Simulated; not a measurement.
## Optical-spectrum calculation of TiCo2

System: TiCo2 (6 atoms in the cell).
Method: DFT PBEsol, scalar-relativistic, plane waves, PAW, no spin polarisation.

The structure derives from an entry of the Crystallography Open Database. It belongs to a series of runs on one base structure; here: independent-particle dielectric function. Figures and captions count atoms from 1; the log counts them from 0 in places.

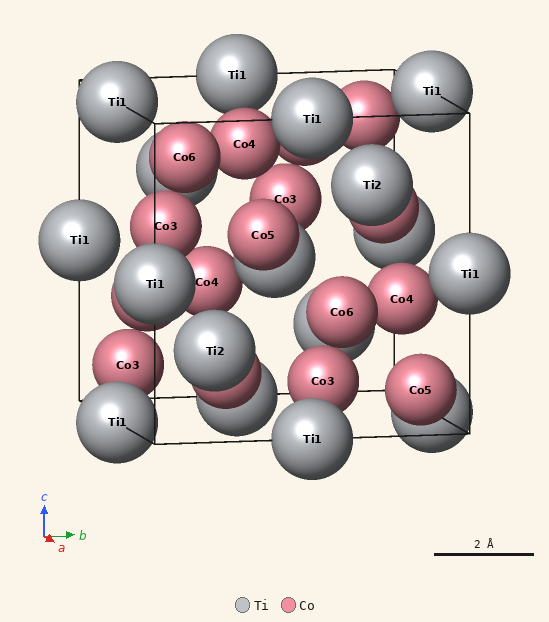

The input geometry (spheres-only view of the cell 4 times as large as that of the calculation, set on its symmetry axes, seen slightly off an axis; atoms are numbered from 1 in the order of the input). An atom can appear more than once, as a periodic image.

Input file:
```yaml
crystal:
  lattice:
    - [0.0, 3.2807064826, 3.2807064826]
    - [3.2807064826, 0.0, 3.2807064826]
    - [3.2807064826, 3.2807064826, 0.0]
  atoms:
    - { symbol: Ti, position: [0.5, 0.5, 0.5] }
    - { symbol: Ti, position: [0.75, 0.75, 0.75] }
    - { symbol: Co, position: [0.125, 0.125, 0.125] }
    - { symbol: Co, position: [0.625, 0.125, 0.125] }
    - { symbol: Co, position: [0.125, 0.125, 0.625] }
    - { symbol: Co, position: [0.125, 0.625, 0.125] }
basis:
  ecutwfc: 420
kpoints:
  mp_grid: { grid: [10, 10, 10] }
hamiltonian:
  xc: pbesol
scf:
  occupations: { method: fermi_dirac, width: 0.15 }
  n_extra_bands: 24
output:
  eigenvalues: true
  optics: { e_range: [0, 14], sigma: 0.1, nscf_kmesh: { grid: [16, 16, 16] } }
checkpoint:
  read: start.run
  write: ck
  compress: false
  write_wavefunctions: false
  write_every: 100000
```

Run on 2 threads of Arm Neoverse V2, 24 GiB of memory available, shared host.

Command:
```bash
dft run input.yaml --threads 2 --pin off --max-ram 6144MiB --backend cpu --events-out ev --progress --plain --runs-dir out
```

What the program printed:
```
Warning: checkpoint.read: basis.xc_grid differs: saved 2, current 1 (points along each axis for each point of the dense box; where the key is left out runs that use forces, runs that use the stress, dielectric runs by a finite field, finite-displacement phonons, runs of phonons.displacement_patterns under a GGA or a meta-GGA, phonons by method: dfpt, dielectric runs by the response, runs on support functions, runs on PAW files under a meta-GGA or a hybrid on one, runs at kind: all_electron or under a hybrid on a GGA, runs under a text's formulas of a gradient, and runs on PAW files that evaluate rPW86 or Becke's exchange or LYP's correlation can take a finer level, which can go by the root key accuracy; a number is taken as typed: the saved number, typed, holds this deck to the state's level, where the deck is accepted there); the SCF iterates at this deck's level from the saved density; a trajectory continued from that state goes on on another energy surface; basis.xc_grid: 2, typed and accepted, keeps it on the saved one
scf.n_extra_bands = 24 over 46 filled bands (N_el = 92.0): the run solves 70 bands
Engine: dft, aarch64-unknown-linux-gnu
Pseudopotentials: kind: paw
Pseudopotential: Ti, paw, valence charge 12, recommended cutoff 420 eV (normal), Ti.paw
Pseudopotential: Co, paw, valence charge 17, recommended cutoff 420 eV (normal), Co.paw
Functional definition: PBEsol
  exchange = pbesol_x
  correlation = pbesol_c
Crystal: 6 atoms, lattice volume = 70.621 Å³
Basis set: ecut = 420 eV, 1411 PW (Γ)
Bands: 70, of which v1, the nominal top of the filled ones, is band 46 counted from 1 (45 counted from 0)
Symmetry: 48 space group operations
Space group: Fd-3m (ITA 227), of the structure as read, at distance tolerance 4.1e-5 Å
k-points: 47 of 1000
Non-local potential: Ti, projectors of the file, l = 0: 3, l = 1: 2, l = 2: 3, l = 3: 1
Non-local potential: Co, projectors of the file, l = 0: 3, l = 1: 2, l = 2: 3, l = 3: 1
PAW form: soft (Blöchl's): semilocal exchange-correlation on the pseudo side does not see the compensation charge
PAW frozen core: Ti, regenerated for the run's functional, and the local potential with it (the file was generated under x = pbe(κ = 0.804, μ = 0.2195149727645171), c = pbe(β = 0.06672455060314922))
PAW frozen core: Co, regenerated for the run's functional, and the local potential with it (the file was generated under x = pbe(κ = 0.804, μ = 0.2195149727645171), c = pbe(β = 0.06672455060314922))
PAW one-centre angular grid: Ti, 590 points (default); XC on 64 Gauss nodes
PAW one-centre angular grid: Co, 590 points (default); XC on 64 Gauss nodes
Initial density: read from a saved state, or passed on in memory by an earlier SCF of this step, an earlier step, the calling program or the single point that the run made first
Initial wavefunctions: pseudopotential atomic-orbital guess
Functional: x = pbesol(κ = 0.804, μ = 0.12345679012345678), c = pbesol(β = 0.046)
iter 1 solved again at ethr=2.67e-8 eV; its pass at ethr=3.10e-3 eV (dr2=2.46e-5 eV) is discarded
SCF iter   1: F=—  HF=-25322.170160 eV  |F-HF|=—  |Δ(HF+E_count)|=         —  Δρ=7.24e-7  dr2=1.72e-10  ethr=2.67e-8  ⟨swp⟩=3.7  Hψ=20397  notcnv=0
eigensolver tolerance schedule: the retry pair's looser diagonalisation over-reported the residual by 142811.47 of it (diagonalisation noise at an unbounded share of the residual, at the tolerance the schedule requests for it); recorded, not acted on — ethr = c·dr2/N_el stays at c = 1.0e-1
preconditioner: auto → Kerker (q_TF=auto, 2.851 Å⁻¹)  [metal: Δε(μ)=0.007 eV  Ē_g=8.983 eV  σ=0.150 eV  W_gap=0.01  n_scr=26 (ndim 8)  ℏωp=29.3 eV  f_vac=0.000  D(μ)=8.20/eV (n_scr^D=112)]
SCF iter   2: F=—  HF=-25322.170160 eV  |F-HF|=—  |Δ(HF+E_count)|=   2.44e-7  Δρ=4.36e-7  dr2=5.18e-11  ethr=1.00e-12  ⟨swp⟩=3.1  Hψ=7525  notcnv=0
SCF iter   3: F=—  HF=-25322.170160 eV  |F-HF|=—  |Δ(HF+E_count)|=  1.46e-11  Δρ=2.32e-7  dr2=1.20e-11  ethr=1.00e-12  ⟨swp⟩=1.0  Hψ=3290  notcnv=0
iter 4 did not close the SCF: its close was put off for the readings that it lacked (scf_convergence_deferred on its scf_iter line)
SCF iter   4: F=-25322.170160 eV  HF=-25322.170160 eV  |F-HF|=1.46e-11  |Δ(HF+E_count)|=  7.28e-12  Δρ=1.11e-7  dr2=4.65e-12  ethr=1.00e-12  ⟨swp⟩=1.0  Hψ=3290  notcnv=0
iter 5 did not close the SCF: its close was put off for the readings that it lacked (scf_convergence_deferred on its scf_iter line)
SCF iter   5: F=-25322.170160 eV  HF=-25322.170160 eV  |F-HF|=7.28e-12  |Δ(HF+E_count)|=  1.82e-11  Δρ=3.20e-8  dr2=3.70e-13  ethr=1.00e-12  ⟨swp⟩=1.0  Hψ=3290  notcnv=0
iter 6 did not close the SCF: its close was put off for the readings that it lacked (scf_convergence_deferred on its scf_iter line)
SCF iter   6: F=-25322.170160 eV  HF=-25322.170160 eV  |F-HF|=0.00e0  |Δ(HF+E_count)|=  1.09e-11  Δρ=1.06e-8  dr2=2.80e-14  ethr=1.00e-12  ⟨swp⟩=1.0  Hψ=3290  notcnv=0
iter 7 did not close the SCF: its close was put off for the readings that it lacked (scf_convergence_deferred on its scf_iter line)
SCF iter   7: F=-25322.170160 eV  HF=-25322.170160 eV  |F-HF|=3.64e-12  |Δ(HF+E_count)|=    0.00e0  Δρ=4.03e-9  dr2=4.36e-15  ethr=1.00e-12  ⟨swp⟩=1.0  Hψ=3290  notcnv=0
SCF iter   8: F=-25322.170160 eV  HF=-25322.170160 eV  |F-HF|=1.46e-11  |Δ(HF+E_count)|=    0.00e0  Δρ=3.69e-9  dr2=3.15e-15  ethr=1.00e-12  ⟨swp⟩=1.0  Hψ=6768  notcnv=0
SCF 1 converged in 8 iterations: F = -25322.170160 eV  dr2 = 3.15e-15
  greatest PAW one-centre occupation: 1.000 electrons in one spin orbital (limit 2), on the Co atom at site 4 (counted from 0), in its partial waves of l = 0
```

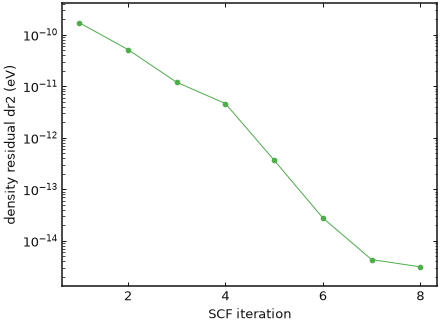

Convergence of the self-consistent field: density residual dr2 against the SCF iteration. The residual falls at every step.

```
NSCF: frozen V_eff on 145 k-points
Optics k sum: 0 of 145 k-points
Optics k sum: 8 of 145 k-points
Optics k sum: 15 of 145 k-points
Optics k sum: 22 of 145 k-points
Optics k sum: 29 of 145 k-points
Optics k sum: 37 of 145 k-points
Optics k sum: 44 of 145 k-points
Optics k sum: 51 of 145 k-points
Optics k sum: 58 of 145 k-points
Optics k sum: 66 of 145 k-points
Optics k sum: 73 of 145 k-points
Optics k sum: 80 of 145 k-points
Optics k sum: 87 of 145 k-points
Optics k sum: 95 of 145 k-points
Optics k sum: 102 of 145 k-points
Optics k sum: 109 of 145 k-points
Optics k sum: 116 of 145 k-points
Optics k sum: 124 of 145 k-points
Optics k sum: 131 of 145 k-points
Optics k sum: 138 of 145 k-points
Optics k sum: 145 of 145 k-points
Optics k sum: 0 of 145 k-points
Optics k sum: 8 of 145 k-points
Optics k sum: 15 of 145 k-points
Optics k sum: 22 of 145 k-points
Optics k sum: 29 of 145 k-points
Optics k sum: 37 of 145 k-points
Optics k sum: 44 of 145 k-points
Optics k sum: 51 of 145 k-points
Optics k sum: 58 of 145 k-points
Optics k sum: 66 of 145 k-points
Optics k sum: 73 of 145 k-points
Optics k sum: 80 of 145 k-points
Optics k sum: 87 of 145 k-points
Optics k sum: 95 of 145 k-points
Optics k sum: 102 of 145 k-points
Optics k sum: 109 of 145 k-points
Optics k sum: 116 of 145 k-points
Optics k sum: 124 of 145 k-points
Optics k sum: 131 of 145 k-points
Optics k sum: 138 of 145 k-points
Optics k sum: 145 of 145 k-points
SCF converged after 8 iterations
Free energy (F): -25322.170160 eV
Harris-Foulkes:  -25322.170160 eV  (|F-HF|=1.46e-11)
Internal energy: -25321.555240 eV  (E = F + TS)
E sigma→0 (E₀):  -25321.862700 eV
Entropy (-TS):   -0.614921 eV (-102.487 meV/atom)
Fermi energy:    18.184087 eV
--- Per-component energies (eV) ---
  E_band       = -1212.392494
  E_kinetic    = 2380.107495
  E_local      = -13948.514137  (includes V_loc(G=0)·N_el)
  E_nonlocal   = 1828.688956
  E_hartree    = 5942.250317
  E_xc         = -832.318853
  E_vxc        = -1071.619169  (∫ρ·V_xc dr)
  E_paw        = -7971.341725  (= ΣΔE_a)
  E_vpaw       = -2285.556698  (= ΣTr[D̂ρ^β])
  E_aug_tail   = 0.000430  (compensation charges beyond the density's cutoff)
  E_ewald      = -12721.460168
  E_core_change = 1.032446  (= ΣΔE_core)
  E_smearing   = -0.614921  (= −TS)
  E_closure    = 0.000000  (closes the sum)
  Σ components = -25322.170160   (vs F -25322.170160, Δ=0.00e0)
--- Band table (eV; the first three rows and the last of 47) ---
  k-point 0: bands = ["-76.6079", "-76.5175", "-76.5175", "-76.5175", "-40.4482", "-40.1109", "-40.1109", "-40.1109", "-39.9885", "-39.9885", "-39.8100", "-39.8100", "-39.8100", "-39.7934", "-39.7934", "-39.7934", "-38.5667", "-38.4575", "-14.9991", "-14.9991", "-14.9991", "-14.7691", "-14.7691", "-14.7691", "9.7745", "13.1485", "13.9903", "13.9903", "13.9903", "14.8937", "14.8937", "14.8937", "15.2009", "15.2009", "16.8008", "16.8008", "17.3414", "17.3414", "17.3414", "17.4329", "17.4329", "17.4329", "17.5506", "17.5506", "17.6256", "17.6256", "17.6256", "19.0563", "19.0563", "19.0563", "19.2683", "19.2683", "19.2683", "19.5321", "20.9409", "20.9409", "24.0721", "24.0721", "24.0721", "26.7172", "26.7172", "26.7172", "26.9543", "28.0525", "28.0525", "28.5074", "28.5074", "28.5074", "30.2573", "35.0355"]
  k-point 1: bands = ["-76.6062", "-76.5192", "-76.5175", "-76.5175", "-40.4393", "-40.1098", "-40.1070", "-40.1070", "-39.9866", "-39.9866", "-39.8209", "-39.8122", "-39.8122", "-39.7971", "-39.7971", "-39.7934", "-38.5641", "-38.4595", "-15.0015", "-15.0015", "-14.9982", "-14.7707", "-14.7666", "-14.7666", "9.8934", "13.1980", "14.0088", "14.0140", "14.0140", "14.8236", "14.9263", "14.9263", "15.2252", "15.2252", "16.7274", "16.7274", "17.0769", "17.1446", "17.1446", "17.4287", "17.4287", "17.5150", "17.6088", "17.6088", "17.6198", "17.7972", "17.7972", "18.6750", "19.0530", "19.0530", "19.0563", "19.2564", "19.2564", "20.0890", "20.9097", "20.9097", "23.4671", "24.0101", "24.0101", "26.6462", "26.6462", "26.9617", "27.5147", "27.5147", "27.5780", "28.3738", "29.4271", "29.4271", "30.8651", "34.8281"]
  k-point 2: bands = ["-76.6016", "-76.5238", "-76.5175", "-76.5175", "-40.4147", "-40.1062", "-40.0967", "-40.0967", "-39.9799", "-39.9799", "-39.8517", "-39.8243", "-39.8243", "-39.8023", "-39.8023", "-39.7933", "-38.5569", "-38.4651", "-15.0075", "-15.0075", "-14.9969", "-14.7742", "-14.7603", "-14.7603", "10.2406", "13.3155", "14.0624", "14.0799", "14.0799", "14.6373", "15.0223", "15.0223", "15.2982", "15.2982", "16.5573", "16.5573", "16.6193", "16.7994", "16.7994", "17.3333", "17.4871", "17.4871", "17.6046", "17.6802", "17.6802", "18.0616", "18.0616", "18.1593", "18.9259", "18.9259", "19.0563", "19.3289", "19.3289", "20.7016", "20.8468", "20.8468", "22.4128", "23.7631", "23.7631", "26.2907", "26.2907", "27.1961", "27.5915", "27.5915", "28.2133", "29.3074", "30.6826", "30.6826", "32.2098", "34.0803"]
  k-point 46: bands = ["-76.5628", "-76.5628", "-76.5176", "-76.5176", "-40.2185", "-40.2185", "-40.0181", "-40.0181", "-39.9544", "-39.9544", "-39.9218", "-39.9218", "-39.8536", "-39.8536", "-39.8254", "-39.8254", "-38.5082", "-38.5082", "-15.0509", "-15.0509", "-14.8857", "-14.8857", "-14.7196", "-14.7196", "13.0358", "13.0358", "14.0764", "14.0764", "14.9540", "14.9540", "15.0552", "15.0552", "15.2788", "15.2788", "15.6585", "15.6585", "16.1214", "16.1214", "16.2868", "16.2868", "16.6821", "16.6821", "17.1859", "17.1859", "17.9569", "17.9569", "18.4717", "18.4717", "19.0938", "19.0938", "19.4476", "19.4476", "20.3960", "20.3960", "20.5798", "20.5798", "20.7472", "20.7472", "24.4397", "24.4397", "27.7186", "27.7186", "30.8078", "30.8078", "31.0104", "31.0104", "32.7555", "32.7555", "33.1782", "33.1782"]
```

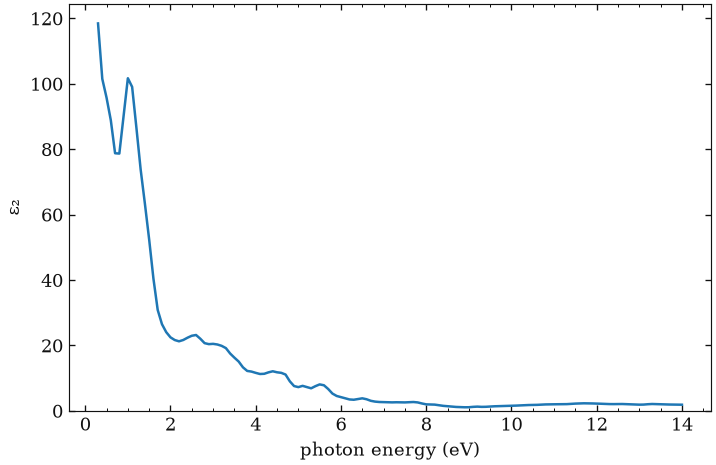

Imaginary part of the dielectric function from interband transitions of independent particles (the three axes agree). Its largest value, about 120, is at 0.3 eV.

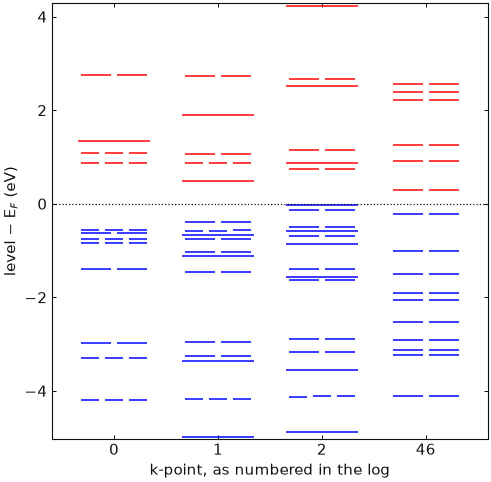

Kohn–Sham levels near the Fermi level (dotted) at the few k-points that the log prints; levels within 0.02 eV of each other stand side by side. The system is metallic on the full mesh.

Summary:

| quantity | value |
| --- | --- |
| outcome | converged |
| space group (tolerance 0.01 Å) | Fd-3m (227) |
| electrons treated | 92 |
| free energy | −25322.1702 eV |
| Fermi energy | 18.184 eV |
| gap on the k-point mesh | none (metallic) |
| wall time | 3.8 min (CPU time 6.5 min) |
| peak memory | 3.7 GiB |

Remarks:

Results for this metal are sensitive to the k-point mesh. The program warns: the optical spectrum is taken on partly filled bands. The run has no spin polarisation, so a magnetic state may lie lower.
